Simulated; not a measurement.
## Run report: Ta, single-point calculation

Ta (8 atoms in the cell), computed with DFT PBEsol, scalar-relativistic, plane waves, PAW, no spin polarisation.

The structure derives from an entry of the Crystallography Open Database. It belongs to a series of runs on one base structure; here: atom 1 (Ta) moved by (-0.200, -0.200) A along y and z. Figures and captions count atoms from 1; the log counts them from 0 in places.

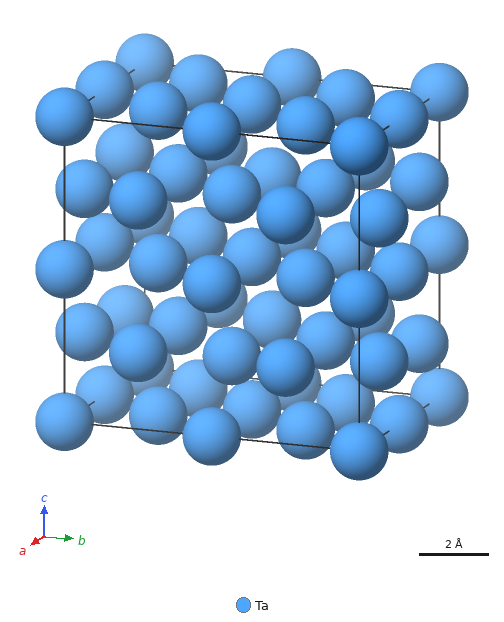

*The structure as given in the input (spheres-only view of the cell 4 times as large as that of the calculation, set on its symmetry axes, seen slightly off an axis). An atom can appear more than once, as a periodic image.*

Input
```yaml
crystal:
  lattice:
    - [3.2805195245, 3.2805195245, -3.2805195245]
    - [3.2805195245, -3.2805195245, 3.2805195245]
    - [-3.2805195245, -3.2805195245, -3.2805195245]
  atoms:
    - { symbol: Ta, position: [0.0304829766, 0.0304829766, 0.5609659533] }
    - { symbol: Ta, position: [0.5, 0.0, 0.5] }
    - { symbol: Ta, position: [0.0, 0.5, 0.5] }
    - { symbol: Ta, position: [0.5, 0.5, 0.5] }
    - { symbol: Ta, position: [0.0, 0.0, 0.0] }
    - { symbol: Ta, position: [0.5, 0.0, 0.0] }
    - { symbol: Ta, position: [0.0, 0.5, 0.0] }
    - { symbol: Ta, position: [0.5, 0.5, 0.0] }
basis:
  ecutwfc: 420
kpoints:
  mp_grid: { grid: [14, 14, 14] }
hamiltonian:
  xc: pbesol
scf:
  occupations: { method: gaussian, width: 0.15 }
output:
  forces: true
  stress: true
  eigenvalues: true
```

Run on 2 threads of Arm Neoverse V2, 24 GiB of memory available, shared host.

Command:
```bash
dft run input.yaml --threads 2 --pin off --max-ram 5120MiB --backend cpu --events-out ev --progress --plain --runs-dir out
```

Log
```
Engine: dft, aarch64-unknown-linux-gnu
Pseudopotentials: kind: paw
Pseudopotential: Ta, paw, valence charge 13, recommended cutoff 420 eV (normal), Ta.paw
Functional definition: PBEsol
  exchange = pbesol_x
  correlation = pbesol_c
Crystal: 8 atoms, lattice volume = 141.217 Å³
Basis set: ecut = 420 eV, 2779 PW (Γ), exchange–correlation on 80×80×80 points (8 copies of the dense FFT grid, shifted against one another)
Bands: 63, of which v1, the nominal top of the filled ones, is band 52 counted from 1 (51 counted from 0)
Symmetry: 4 space group operations
Space group: Fmm2 (ITA 42), of the structure as read, at distance tolerance 5.2e-5 Å
k-points: 428 of 2744 (time reversal used)
Non-local potential: Ta, projectors of the file, l = 0: 3, l = 1: 2, l = 2: 2, l = 3: 1
PAW form: soft (Blöchl's): semilocal exchange-correlation on the pseudo side does not see the compensation charge
PAW frozen core: Ta, regenerated for the run's functional, and the local potential with it (the file was generated under x = pbe(κ = 0.804, μ = 0.2195149727645171), c = pbe(β = 0.06672455060314922))
PAW one-centre angular grid: Ta, 590 points (default); XC on 64 Gauss nodes
Initial density: superposition of atomic densities (neutral atoms: chi_scale 0, normalization atom), corrected by the library's trained network
Initial wavefunctions: pseudopotential atomic-orbital guess
Functional: x = pbesol(κ = 0.804, μ = 0.12345679012345678), c = pbesol(β = 0.046)
SCF iter   1: F=—  HF=-78451.608308 eV  |F-HF|=—  |Δ(HF+E_count)|=         —  Δρ=3.34e-3  dr2=1.75e-2  ethr=1.77e-3  ⟨swp⟩=5.0  Hψ=104287  notcnv=0  defer=6
preconditioner: auto → Kerker (q_TF=auto, 2.593 Å⁻¹)  [metal: Δε(μ)=0.000 eV  Ē_g=4.284 eV  σ=0.150 eV  W_gap=0.00  n_scr=42 (ndim 8)  ℏωp=19.8 eV  f_vac=0.000  D(μ)=10.13/eV (n_scr^D=134)]
SCF iter   2: F=—  HF=-78451.604947 eV  |F-HF|=—  |Δ(HF+E_count)|=   3.36e-3  Δρ=1.73e-3  dr2=3.78e-3  ethr=1.69e-5  ⟨swp⟩=2.2  Hψ=45388  notcnv=0  defer=7
SCF iter   3: F=—  HF=-78451.604524 eV  |F-HF|=—  |Δ(HF+E_count)|=   4.23e-4  Δρ=4.93e-4  dr2=5.05e-4  ethr=3.64e-6  ⟨swp⟩=2.0  Hψ=32934  notcnv=0  defer=7
SCF iter   4: F=—  HF=-78451.604450 eV  |F-HF|=—  |Δ(HF+E_count)|=   7.33e-5  Δρ=9.01e-5  dr2=1.29e-5  ethr=4.86e-7  ⟨swp⟩=2.0  Hψ=33835  notcnv=0  defer=7
SCF iter   5: F=—  HF=-78451.604460 eV  |F-HF|=—  |Δ(HF+E_count)|=   9.81e-6  Δρ=3.08e-5  dr2=1.64e-6  ethr=1.24e-8  ⟨swp⟩=2.0  Hψ=34831  notcnv=0  defer=7
SCF iter   6: F=-78451.604460 eV  HF=-78451.604460 eV  |F-HF|=2.20e-8  |Δ(HF+E_count)|=   2.34e-7  Δρ=6.41e-6  dr2=5.20e-8  ethr=9.62e-11  ⟨swp⟩=9.4  Hψ=121744  notcnv=0
SCF 1 converged in 6 iterations: F = -78451.604460 eV  dr2 = 5.20e-8
  greatest PAW one-centre occupation: 1.000 electrons in one spin orbital (limit 2), on the Ta atom at site 0 (counted from 0), in its partial waves of l = 0
SCF converged after 6 iterations
Free energy (F): -78451.604460 eV
Harris-Foulkes:  -78451.604460 eV  (|F-HF|=2.20e-8)
Internal energy: -78451.490381 eV  (E = F + TS)
E sigma→0 (E₀):  -78451.547421 eV
Entropy (-TS):   -0.114079 eV (-14.260 meV/atom)
Fermi energy:    18.936366 eV
--- Per-component energies (eV) ---
  E_band       = -796.438627
  E_kinetic    = 2935.948269
  E_local      = -4349.490915  (includes V_loc(G=0)·N_el)
  E_nonlocal   = 143.310942
  E_hartree    = 1515.081662
  E_xc         = -1737.823502
  E_vxc        = -1633.050040  (∫ρ·V_xc dr)
  E_paw        = -66181.908267  (= ΣΔE_a)
  E_vpaw       = -923.321182  (= ΣTr[D̂ρ^β])
  E_aug_tail   = 0.001122  (compensation charges beyond the density's cutoff)
  E_ewald      = -10778.318863
  E_core_change = 1.709172  (= ΣΔE_core)
  E_smearing   = -0.114079  (= −TS)
  E_closure    = 0.000000  (closes the sum)
  Σ components = -78451.604460   (vs F -78451.604460, Δ=0.00e0)
--- Forces (eV/Å), atoms counted from 1 ---
  atom   1  Ta     0.00000000     2.29633829     2.29633829
  atom   2  Ta     0.00000000    -0.23831335    -0.23831335
  atom   3  Ta     0.00000000    -0.23831335    -0.23831335
  atom   4  Ta     0.00000000    -0.23898618    -0.23898618
  atom   5  Ta    -0.60631981    -0.75742375    -0.75742375
  atom   6  Ta     0.00000000    -0.21393592     0.14805757
  atom   7  Ta     0.00000000     0.14805757    -0.21393592
  atom   8  Ta     0.60631981    -0.75742375    -0.75742375
  max |Σ_I F_I| component: 4.52e-7 eV/Å
--- Stress (GPa, compression-positive) ---
        1.817699       0.000000      -0.000000
        0.000000       1.651606       0.292414
       -0.000000       0.292414       1.651606
  P = ⅓ Tr σ = 1.7070 GPa (17.070 kbar)
--- Band table (eV; the first three rows and the last of 428) ---
  k-point 0: bands = ["-48.0982", "-47.9984", "-47.9821", "-47.9518", "-47.9491", "-47.9423", "-47.9380", "-47.8535", "-15.3772", "-15.3254", "-15.2928", "-15.2654", "-15.2579", "-15.2530", "-14.9096", "-14.9090", "-14.8612", "-14.4828", "-14.4139", "-14.4058", "-14.4013", "-14.3888", "-14.3816", "-14.0651", "-14.0228", "-14.0069", "-14.0025", "-13.9977", "-13.9926", "-13.9881", "-13.9651", "-13.9491", "10.9258", "14.3984", "14.4179", "14.4206", "14.4315", "14.4609", "14.4773", "14.9442", "14.9924", "17.2353", "17.2470", "17.2591", "17.3293", "17.3303", "17.3377", "19.4638", "19.6059", "19.6621", "20.5705", "20.5799", "20.6179", "20.6191", "20.6618", "20.6936", "22.6475", "22.6936", "22.7311", "22.8706", "22.9002", "22.9022", "22.9341"]
  k-point 1: bands = ["-48.0966", "-47.9984", "-47.9825", "-47.9518", "-47.9495", "-47.9423", "-47.9376", "-47.8546", "-15.3683", "-15.3172", "-15.2865", "-15.2565", "-15.2507", "-15.2403", "-14.9040", "-14.9000", "-14.8664", "-14.4862", "-14.4181", "-14.4080", "-14.4040", "-14.3925", "-14.3804", "-14.0685", "-14.0368", "-14.0131", "-14.0053", "-14.0039", "-13.9992", "-13.9926", "-13.9702", "-13.9580", "10.9844", "14.4208", "14.4426", "14.4637", "14.4793", "14.5077", "14.5203", "14.9790", "15.0349", "17.2615", "17.2762", "17.2827", "17.3525", "17.3542", "17.3562", "19.5170", "19.5834", "19.6197", "20.3977", "20.4120", "20.4817", "20.4960", "20.5388", "20.5934", "22.6125", "22.6236", "22.7003", "22.7920", "22.8809", "22.9087", "22.9309"]
  k-point 2: bands = ["-48.0923", "-47.9984", "-47.9842", "-47.9518", "-47.9503", "-47.9423", "-47.9365", "-47.8577", "-15.3430", "-15.2931", "-15.2692", "-15.2305", "-15.2288", "-15.2022", "-14.8893", "-14.8816", "-14.8719", "-14.4978", "-14.4310", "-14.4172", "-14.4124", "-14.4042", "-14.3728", "-14.0795", "-14.0791", "-14.0333", "-14.0302", "-14.0219", "-14.0116", "-13.9927", "-13.9844", "-13.9804", "11.1577", "14.4148", "14.5724", "14.5903", "14.6278", "14.6425", "14.6468", "15.0806", "15.1617", "17.3030", "17.3245", "17.3648", "17.3933", "17.4240", "17.4929", "19.4857", "19.4952", "19.6653", "19.9616", "20.0223", "20.1511", "20.1712", "20.2219", "20.3000", "22.2799", "22.5642", "22.5643", "22.6192", "22.8225", "22.8227", "22.9221"]
  k-point 427: bands = ["-48.0072", "-48.0059", "-47.9998", "-47.9606", "-47.9541", "-47.9410", "-47.9361", "-47.9106", "-15.0086", "-14.9133", "-14.7607", "-14.7066", "-14.6886", "-14.6592", "-14.6561", "-14.6560", "-14.6456", "-14.6258", "-14.5873", "-14.5753", "-14.5202", "-14.5025", "-14.4660", "-14.4395", "-14.4362", "-14.4237", "-14.4230", "-14.4124", "-14.4081", "-14.4018", "-14.2162", "-14.1998", "15.0821", "15.1521", "15.1794", "15.1860", "15.2054", "15.3045", "17.2278", "17.3384", "17.5438", "17.6033", "17.6367", "17.6678", "17.7915", "17.7969", "17.9091", "18.0189", "18.0308", "18.2050", "19.7470", "19.8934", "19.8967", "20.0784", "20.1548", "20.1641", "20.1764", "20.1821", "20.1964", "20.3052", "20.5690", "20.6539", "21.6594"]
```

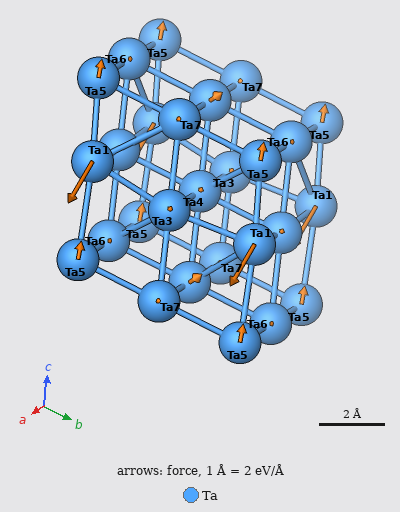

*Forces on the atoms as orange arrows (ball-and-stick view of the cell of the calculation, seen slightly off an axis; atoms are numbered from 1 in the order of the input).*

The largest act on Ta1 (3.25 eV/Å); Ta5, Ta8 (1.23 eV/Å). The geometry is not a stationary point of this energy.

Summary

- outcome: converged
- space group (tolerance 0.01 Å): Fmm2 (42)
- electrons treated: 104
- free energy: −78451.6045 eV
- Fermi energy: 18.936 eV
- gap on the k-point mesh: none (metallic)
- pressure: 1.71 GPa
- largest force (length of the vector): 3.248 eV/Å
- wall time: 2.3 min (CPU time 4.6 min)
- peak memory: 2.3 GiB

Remarks

Spin–orbit coupling is left out, which matters for Ta.
